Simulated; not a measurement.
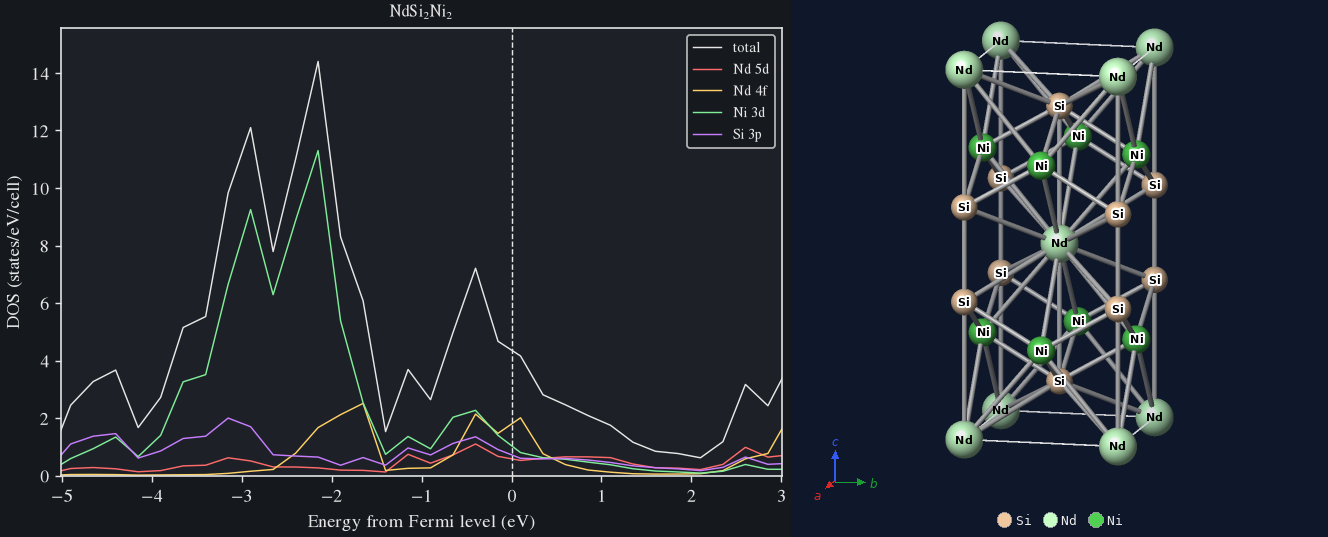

Density of states, beside the structure. Energies are counted from the Fermi level. The partial curves are projected on Löwdin-orthogonalised atomic shells.

System: NdSi2Ni2, space group I4/mmm, 5 atoms in the cell.

Computed with an electronic-structure code: DFT with PBE, PAW plane waves, Ueff = 5.9 eV on Nd f; Ueff = 3.77 eV on Ni d, no spin polarisation, 6×6×6 k mesh, 420 eV cutoff, Gaussian smearing of 0.089 eV.

Question: What is the density of states at the Fermi level?

Answer: It is a metal. The density of states at the Fermi level is about 4.4 per eV and cell (mean within 0.25 eV), or 0.88 per atom.

Question: Which states dominate at the Fermi level?

Answer: By projected weight, the states within 0.3 eV of the Fermi level are Nd 4f (40 %), Ni 3d (25 %), Si 3p (15 %) and Nd 5d (15 %).

The open f shell carries no moment in this run, so this isn't likely the ground state. This magnetic state lies 740 meV an atom above the lowest one found. The cell is at 5 GPa in this functional. Spin-orbit coupling is left out, which matters for Nd.

Cost: the run behind this (5 atoms in its input) needed 5 min (wall time) on one thread (processor not recorded). The program was a development build.
